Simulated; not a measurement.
Run report: C5H11F3Zr, molecular dynamics (part 1 of 3)

- system: C5H11F3Zr, SMILES CC(C)(C)[CH2][Zr]([F])([F])[F]
- method: RKS BLYP-d3bj/def2-SVP

The geometry comes from this level: PBE0-D4/def2-TZVP. Figures and captions count atoms from 1; the log counts them from 0 in places.

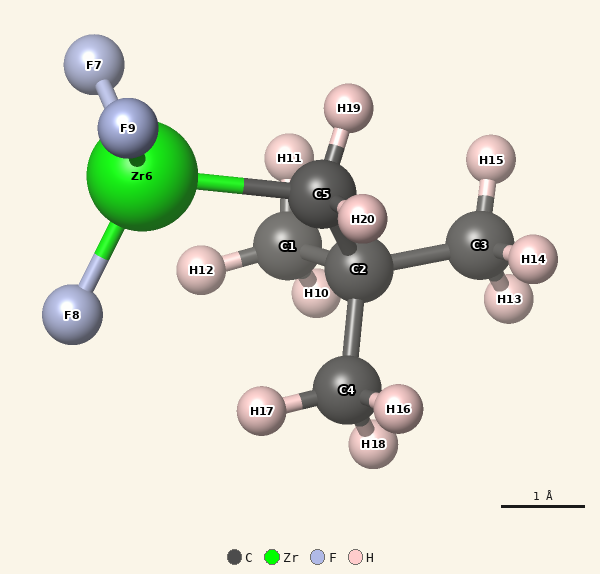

Fig. 1: The input geometry (ball-and-stick view, seen at a tilt; atoms are numbered from 1 in the order of the input). Sticks mark near contacts. Bond lengths as drawn: C–C 1.53 to 1.54 Å, C–H 1.09 to 1.10 Å, C–Zr 2.21 Å and F–Zr 1.90 Å.

### The input
```yaml
crystal:
  periodic: [false, false, false]
  atoms:
    - {symbol: C, position_ang: [0.192029, -0.661560, -1.350186]}
    - {symbol: C, position_ang: [0.455677, -0.380798, 0.129907]}
    - {symbol: C, position_ang: [1.942139, -0.586837, 0.418274]}
    - {symbol: C, position_ang: [-0.358126, -1.350711, 0.982662]}
    - {symbol: C, position_ang: [0.054293, 1.065370, 0.461066]}
    - {symbol: Zr, position_ang: [-1.849417, 1.810121, -0.374196]}
    - {symbol: F, position_ang: [-1.464123, 2.365118, -2.152245]}
    - {symbol: F, position_ang: [-3.144275, 0.416378, -0.295249]}
    - {symbol: F, position_ang: [-2.335625, 3.282280, 0.724214]}
    - {symbol: H, position_ang: [0.540468, -1.659397, -1.630154]}
    - {symbol: H, position_ang: [0.700893, 0.063023, -1.991845]}
    - {symbol: H, position_ang: [-0.880261, -0.636535, -1.586374]}
    - {symbol: H, position_ang: [2.244137, -1.618171, 0.211036]}
    - {symbol: H, position_ang: [2.167295, -0.372877, 1.466309]}
    - {symbol: H, position_ang: [2.556038, 0.074804, -0.198877]}
    - {symbol: H, position_ang: [-0.176434, -1.179054, 2.047171]}
    - {symbol: H, position_ang: [-1.431654, -1.246998, 0.801311]}
    - {symbol: H, position_ang: [-0.083945, -2.385465, 0.759700]}
    - {symbol: H, position_ang: [0.793572, 1.763404, 0.031356]}
    - {symbol: H, position_ang: [0.077317, 1.237914, 1.546140]}
basis:
  gaussian: {orbitals: def2-SVP}
hamiltonian: {xc: {name: BLYP}, dispersion: d3bj}
md: {timestep: 0.5 fs, n_steps: 50, ensemble: nvt_langevin, temperature: 1500, initial_velocities: maxwell_boltzmann, friction: 0.01, seed: 193}
```

Hardware: 4 CPU threads, shared host.

Run as:
```bash
dft run in.yaml --threads 4 --pin off --events-out ev --progress --plain --max-ram 46080MiB --backend cuda --devices 0, --max-vram 37GiB
```

### What the program printed
```
Functional definition: BLYP
  name "BLYP"
  cite "Becke, Phys. Rev. A 38, 3098 (1988) doi:10.1103/PhysRevA.38.3098"
  cite "Lee, Yang & Parr, Phys. Rev. B 37, 785 (1988) doi:10.1103/PhysRevB.37.785"
  parameter beta = 0.0042
  parameter a = 0.04918
  parameter b = 0.132
  parameter c = 0.2533
  parameter d = 0.349
  exchange = b88_x(beta = beta)
  correlation = lyp_c(a = a, b = b, c = c, d = d)
2150 factors; their error is unknown
mean field evaluation 1: about -14760.9820 eV, gradient 1.1e2 eV
mean field evaluation 2: about -14443.1832 eV, gradient 3.4e2 eV
mean field evaluation 4: about -14786.8754 eV, gradient 2.0e1 eV
mean field evaluation 8: about -14787.7712 eV, gradient 4.2e-1 eV
mean field evaluation 16: about -14787.6766 eV, gradient 8.3e-3 eV
mean field -14787.67654989 eV, -543.4370897614 hartree, gradient 3.8e-5 eV, S^2 0.000000; 0 other end points of the search recorded, 0 dependent functions left out
the calculation of the forces begins
reference -14787.67703178 eV, -543.4371074704 hartree; 40, 40 occupied and 158, 158 virtual orbitals, 2150 factors
md step     0: t =     0.00 fs  T =  1425.0 K  F+E_penalty+E_count = -14788.82956725 eV  E_kin = 3.683910 eV  (34 SCF iters)
these checks for a lower state are left out or cut short: starts, cluster_reference, orbital_swaps, neighbouring_geometries, increment
2150 factors; their error is unknown
mean field -14787.63609099 eV, -543.4356029243 hartree, gradient 1.1e-5 eV, S^2 0.000000; 0 other end points of the search recorded, 0 dependent functions left out
the calculation of the forces begins
reference -14787.63657305 eV, -543.4356206395 hartree; 40, 40 occupied and 158, 158 virtual orbitals, 2150 factors
md step     1: t =     0.50 fs  T =  1365.2 K  F+E_penalty+E_count = -14788.78948200 eV  E_kin = 3.529257 eV  (32 SCF iters, 3 dispersion substeps)
[... from here on the SCF iterations and repeated set-up lines of each step are left out, up to the last step ...]
md step     2: t =     1.00 fs  T =  1253.0 K  F+E_penalty+E_count = -14788.63682168 eV  E_kin = 3.239182 eV  (33 SCF iters, 3 dispersion substeps)
md step     3: t =     1.50 fs  T =  1135.4 K  F+E_penalty+E_count = -14788.42765816 eV  E_kin = 2.935272 eV  (33 SCF iters, 3 dispersion substeps)
md step     4: t =     2.00 fs  T =   996.0 K  F+E_penalty+E_count = -14788.21592321 eV  E_kin = 2.574766 eV  (33 SCF iters, 3 dispersion substeps)
md step     5: t =     2.50 fs  T =   944.5 K  F+E_penalty+E_count = -14788.03663637 eV  E_kin = 2.441711 eV  (34 SCF iters, 3 dispersion substeps)
md step     6: t =     3.00 fs  T =   878.8 K  F+E_penalty+E_count = -14787.89980858 eV  E_kin = 2.271754 eV  (34 SCF iters, 3 dispersion substeps)
md step     7: t =     3.50 fs  T =   805.2 K  F+E_penalty+E_count = -14787.81520452 eV  E_kin = 2.081628 eV  (34 SCF iters, 3 dispersion substeps)
md step     8: t =     4.00 fs  T =   793.4 K  F+E_penalty+E_count = -14787.78830597 eV  E_kin = 2.051168 eV  (34 SCF iters, 3 dispersion substeps)
md step     9: t =     4.50 fs  T =   808.1 K  F+E_penalty+E_count = -14787.80381771 eV  E_kin = 2.089090 eV  (34 SCF iters, 3 dispersion substeps)
md step    10: t =     5.00 fs  T =   863.2 K  F+E_penalty+E_count = -14787.84963216 eV  E_kin = 2.231562 eV  (34 SCF iters, 3 dispersion substeps)
md step    11: t =     5.50 fs  T =   878.8 K  F+E_penalty+E_count = -14787.92287359 eV  E_kin = 2.271809 eV  (34 SCF iters, 3 dispersion substeps)
md step    12: t =     6.00 fs  T =   892.3 K  F+E_penalty+E_count = -14788.01545196 eV  E_kin = 2.306670 eV  (34 SCF iters, 3 dispersion substeps)
md step    13: t =     6.50 fs  T =   914.2 K  F+E_penalty+E_count = -14788.10408049 eV  E_kin = 2.363362 eV  (34 SCF iters, 3 dispersion substeps)
md step    14: t =     7.00 fs  T =  1006.2 K  F+E_penalty+E_count = -14788.15110688 eV  E_kin = 2.601112 eV  (33 SCF iters, 3 dispersion substeps)
md step    15: t =     7.50 fs  T =   976.5 K  F+E_penalty+E_count = -14788.11469411 eV  E_kin = 2.524416 eV  (33 SCF iters, 3 dispersion substeps)
md step    16: t =     8.00 fs  T =   984.6 K  F+E_penalty+E_count = -14787.98598388 eV  E_kin = 2.545476 eV  (33 SCF iters, 3 dispersion substeps)
md step    17: t =     8.50 fs  T =   929.9 K  F+E_penalty+E_count = -14787.79972595 eV  E_kin = 2.403996 eV  (33 SCF iters, 3 dispersion substeps)
md step    18: t =     9.00 fs  T =   857.4 K  F+E_penalty+E_count = -14787.65550474 eV  E_kin = 2.216607 eV  (34 SCF iters, 3 dispersion substeps)
md step    19: t =     9.50 fs  T =   813.2 K  F+E_penalty+E_count = -14787.63253000 eV  E_kin = 2.102358 eV  (34 SCF iters, 3 dispersion substeps)
md step    20: t =    10.00 fs  T =   848.4 K  F+E_penalty+E_count = -14787.73501579 eV  E_kin = 2.193174 eV  (35 SCF iters, 3 dispersion substeps)
md step    21: t =    10.50 fs  T =   910.3 K  F+E_penalty+E_count = -14787.92298569 eV  E_kin = 2.353426 eV  (33 SCF iters, 3 dispersion substeps)
md step    22: t =    11.00 fs  T =   934.0 K  F+E_penalty+E_count = -14788.09685366 eV  E_kin = 2.414632 eV  (33 SCF iters, 3 dispersion substeps)
md step    23: t =    11.50 fs  T =   985.1 K  F+E_penalty+E_count = -14788.17439475 eV  E_kin = 2.546730 eV  (33 SCF iters, 3 dispersion substeps)
md step    24: t =    12.00 fs  T =  1026.0 K  F+E_penalty+E_count = -14788.12694159 eV  E_kin = 2.652373 eV  (33 SCF iters, 3 dispersion substeps)
md step    25: t =    12.50 fs  T =   966.9 K  F+E_penalty+E_count = -14787.98105580 eV  E_kin = 2.499700 eV  (33 SCF iters, 3 dispersion substeps)
md step    26: t =    13.00 fs  T =   821.8 K  F+E_penalty+E_count = -14787.79956822 eV  E_kin = 2.124574 eV  (34 SCF iters, 3 dispersion substeps)
md step    27: t =    13.50 fs  T =   748.3 K  F+E_penalty+E_count = -14787.63592177 eV  E_kin = 1.934450 eV  (34 SCF iters, 3 dispersion substeps)
md step    28: t =    14.00 fs  T =   730.0 K  F+E_penalty+E_count = -14787.52111076 eV  E_kin = 1.887205 eV  (34 SCF iters, 3 dispersion substeps)
md step    29: t =    14.50 fs  T =   672.8 K  F+E_penalty+E_count = -14787.46098095 eV  E_kin = 1.739277 eV  (34 SCF iters, 3 dispersion substeps)
md step    30: t =    15.00 fs  T =   676.3 K  F+E_penalty+E_count = -14787.43591972 eV  E_kin = 1.748494 eV  (34 SCF iters, 3 dispersion substeps)
md step    31: t =    15.50 fs  T =   666.7 K  F+E_penalty+E_count = -14787.42781596 eV  E_kin = 1.723578 eV  (34 SCF iters, 3 dispersion substeps)
md step    32: t =    16.00 fs  T =   621.4 K  F+E_penalty+E_count = -14787.43379010 eV  E_kin = 1.606441 eV  (34 SCF iters, 3 dispersion substeps)
md step    33: t =    16.50 fs  T =   640.3 K  F+E_penalty+E_count = -14787.46144151 eV  E_kin = 1.655284 eV  (34 SCF iters, 3 dispersion substeps)
md step    34: t =    17.00 fs  T =   645.1 K  F+E_penalty+E_count = -14787.52552548 eV  E_kin = 1.667669 eV  (34 SCF iters, 3 dispersion substeps)
md step    35: t =    17.50 fs  T =   706.8 K  F+E_penalty+E_count = -14787.61912592 eV  E_kin = 1.827334 eV  (33 SCF iters, 3 dispersion substeps)
md step    36: t =    18.00 fs  T =   764.0 K  F+E_penalty+E_count = -14787.71278167 eV  E_kin = 1.974991 eV  (33 SCF iters, 3 dispersion substeps)
md step    37: t =    18.50 fs  T =   769.9 K  F+E_penalty+E_count = -14787.76777805 eV  E_kin = 1.990423 eV  (33 SCF iters, 3 dispersion substeps)
md step    38: t =    19.00 fs  T =   766.5 K  F+E_penalty+E_count = -14787.74816509 eV  E_kin = 1.981490 eV  (33 SCF iters, 3 dispersion substeps)
md step    39: t =    19.50 fs  T =   746.8 K  F+E_penalty+E_count = -14787.63717401 eV  E_kin = 1.930663 eV  (33 SCF iters, 3 dispersion substeps)
md step    40: t =    20.00 fs  T =   693.4 K  F+E_penalty+E_count = -14787.45574489 eV  E_kin = 1.792497 eV  (33 SCF iters, 3 dispersion substeps)
md step    41: t =    20.50 fs  T =   617.0 K  F+E_penalty+E_count = -14787.26201602 eV  E_kin = 1.595047 eV  (35 SCF iters, 3 dispersion substeps)
md step    42: t =    21.00 fs  T =   579.3 K  F+E_penalty+E_count = -14787.15578923 eV  E_kin = 1.497718 eV  (34 SCF iters, 3 dispersion substeps)
md step    43: t =    21.50 fs  T =   590.2 K  F+E_penalty+E_count = -14787.20389495 eV  E_kin = 1.525784 eV  (34 SCF iters, 3 dispersion substeps)
md step    44: t =    22.00 fs  T =   649.2 K  F+E_penalty+E_count = -14787.35567296 eV  E_kin = 1.678258 eV  (34 SCF iters, 3 dispersion substeps)
md step    45: t =    22.50 fs  T =   652.5 K  F+E_penalty+E_count = -14787.51011274 eV  E_kin = 1.686924 eV  (34 SCF iters, 3 dispersion substeps)
md step    46: t =    23.00 fs  T =   686.3 K  F+E_penalty+E_count = -14787.58593543 eV  E_kin = 1.774295 eV  (33 SCF iters, 3 dispersion substeps)
md step    47: t =    23.50 fs  T =   683.8 K  F+E_penalty+E_count = -14787.55801758 eV  E_kin = 1.767759 eV  (33 SCF iters, 3 dispersion substeps)
md step    48: t =    24.00 fs  T =   675.7 K  F+E_penalty+E_count = -14787.45921405 eV  E_kin = 1.746803 eV  (33 SCF iters, 3 dispersion substeps)
md step    49: t =    24.50 fs  T =   650.5 K  F+E_penalty+E_count = -14787.32619596 eV  E_kin = 1.681782 eV  (33 SCF iters, 3 dispersion substeps)
these checks for a lower state are left out or cut short: starts, cluster_reference, orbital_swaps, neighbouring_geometries, increment
2150 factors; their error is unknown
mean field -14786.09188151 eV, -543.3788542725 hartree, gradient 1.6e-5 eV, S^2 0.000000; 0 other end points of the search recorded, 0 dependent functions left out
the calculation of the forces begins
reference -14786.09237137 eV, -543.3788722744 hartree; 40, 40 occupied and 158, 158 virtual orbitals, 2150 factors
2150 factors; their error is unknown
mean field evaluation 448: about -14786.0919 eV, gradient 4.9e-5 eV
mean field -14786.09188151 eV, -543.3788542725 hartree, gradient 2.8e-5 eV, S^2 0.000000; 1 other end points of the search recorded, 0 dependent functions left out
the calculation of the forces begins
reference -14786.09237137 eV, -543.3788722744 hartree; 40, 40 occupied and 158, 158 virtual orbitals, 2150 factors
md step    50: t =    25.00 fs  T =   577.1 K  F+E_penalty+E_count = -14787.19138355 eV  E_kin = 1.491950 eV  (35 SCF iters, 3 dispersion substeps)
```

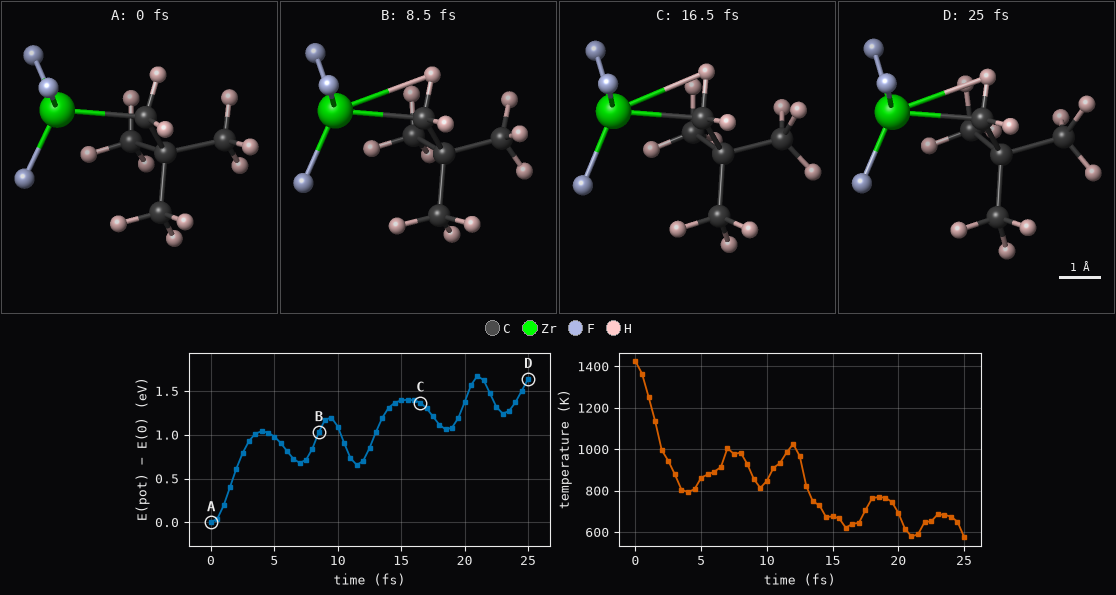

Fig. 2: Frames of the molecular dynamics (ball-and-stick, seen at a tilt) above the curves, on which the letters mark them. The trajectory kept here has 51 frames over 25 fs. The temperature starts at 1425 K, ranges from 577 to 1425 K and averages 692 K over the second half. The potential energy ends 1.638 eV above its first value. After an unweighted best fit of the last frame on the first, the root-mean-square displacement is 0.46 Å, and H14 has moved furthest (0.98 Å).

```
Total energy: -14787.19187341 eV, -543.4192782292 hartree
Atom 0 at     0.347350    -0.503756    -1.503768 Å, force    -1.874314     2.611648     0.316210 eV/Å
Atom 1 at     0.284865    -0.555499     0.092904 Å, force     1.564715     0.486845    -0.014826 eV/Å
Atom 2 at     1.868143    -0.810702     0.409769 Å, force    -0.317000     0.975521     4.159641 eV/Å
Atom 3 at    -0.621449    -1.616074     0.834477 Å, force    -0.573393    -1.431915    -0.611239 eV/Å
Atom 4 at    -0.073056     0.939835     0.585401 Å, force    -0.958085    -2.104016     0.664982 eV/Å
Atom 5 at    -1.875602     1.781356    -0.416314 Å, force     1.318934     0.668030    -1.176927 eV/Å
Atom 6 at    -1.159482     2.579975    -2.118889 Å, force    -0.653329    -0.825322     1.112813 eV/Å
Atom 7 at    -3.320187     0.551722    -0.211568 Å, force    -0.448214    -0.425955    -0.159560 eV/Å
Atom 8 at    -2.183359     3.282826     0.675311 Å, force    -0.275223     0.602848     0.491082 eV/Å
Atom 9 at     1.069471    -1.129483    -1.967950 Å, force     0.878376    -1.254231    -0.426148 eV/Å
Atom 10 at     0.696114     0.587226    -1.762891 Å, force    -0.454236    -1.600105     0.166046 eV/Å
Atom 11 at    -0.620155    -0.653576    -2.074994 Å, force     0.279332     0.021916     0.526839 eV/Å
Atom 12 at     2.075408    -1.770005     1.005274 Å, force    -0.332664     0.859288    -0.676544 eV/Å
Atom 13 at     2.506704     0.064689     1.001759 Å, force    -1.849222    -1.697355    -1.105300 eV/Å
Atom 14 at     2.315839    -0.860046    -0.517997 Å, force     1.655760    -0.399747    -2.291170 eV/Å
Atom 15 at    -0.355970    -1.647720     1.893388 Å, force     0.440166     0.226566     0.558574 eV/Å
Atom 16 at    -1.719249    -1.344494     0.889132 Å, force     0.617176    -0.045038    -0.571295 eV/Å
Atom 17 at    -0.570721    -2.785139     0.549203 Å, force     0.161402     2.345166    -0.099375 eV/Å
Atom 18 at     0.598352     1.621895     0.116769 Å, force     1.316862     0.980699    -0.812147 eV/Å
Atom 19 at     0.160454     1.030974     1.671480 Å, force    -0.497042     0.005158    -0.051654 eV/Å
Dipole moment:     0.208888    -0.361667     0.033485 e Å
```

### Trajectory as extended XYZ (Å, eV, eV/Å), 24 of the 51 frames kept, from step=0 to step=50
```
20
Properties=species:S:1:pos:R:3:forces:R:3 step=0 time_fs=0.0 energy=-14788.82957 temperature=1425.0
C     0.1920   -0.6616   -1.3502   -0.0339  -0.0086  -0.0848
C     0.4557   -0.3808    0.1299   -0.0154   0.0208   0.0106
C     1.9421   -0.5868    0.4183    0.0481  -0.0081   0.0127
C    -0.3581   -1.3507    0.9827   -0.0476  -0.0581   0.0310
C     0.0543    1.0654    0.4611   -0.1529   0.0957  -0.0302
Zr   -1.8494    1.8101   -0.3742    0.0926  -0.0465   0.0407
F    -1.4641    2.3651   -2.1522    0.1741   0.1922  -0.6286
F    -3.1443    0.4164   -0.2952   -0.4415  -0.5271   0.0523
F    -2.3356    3.2823    0.7242   -0.1453   0.5143   0.4069
H     0.5405   -1.6594   -1.6302    0.1554  -0.4704  -0.1596
H     0.7009    0.0630   -1.9918    0.2391   0.3207  -0.3235
H    -0.8803   -0.6365   -1.5864   -0.4659   0.0151  -0.1125
H     2.2441   -1.6182    0.2110    0.1739  -0.4849  -0.0901
H     2.1673   -0.3729    1.4663    0.1323   0.0971   0.4955
H     2.5560    0.0748   -0.1989    0.3139   0.3061  -0.2841
H    -0.1764   -1.1791    2.0472    0.0663   0.0613   0.5102
H    -1.4317   -1.2470    0.8013   -0.4930   0.0609  -0.0764
H    -0.0839   -2.3855    0.7597    0.1083  -0.5038  -0.0841
H     0.7936    1.7634    0.0314    0.2822   0.3292  -0.1773
H     0.0773    1.2379    1.5461    0.0091   0.0942   0.4912
```

Timing: the run behind this (20 atoms in its input) took 2.1 min of wall time on one NVIDIA H100 GPU, with 4 threads of AMD EPYC 7R13. The machine and GPU were shared, and the program was a development build.
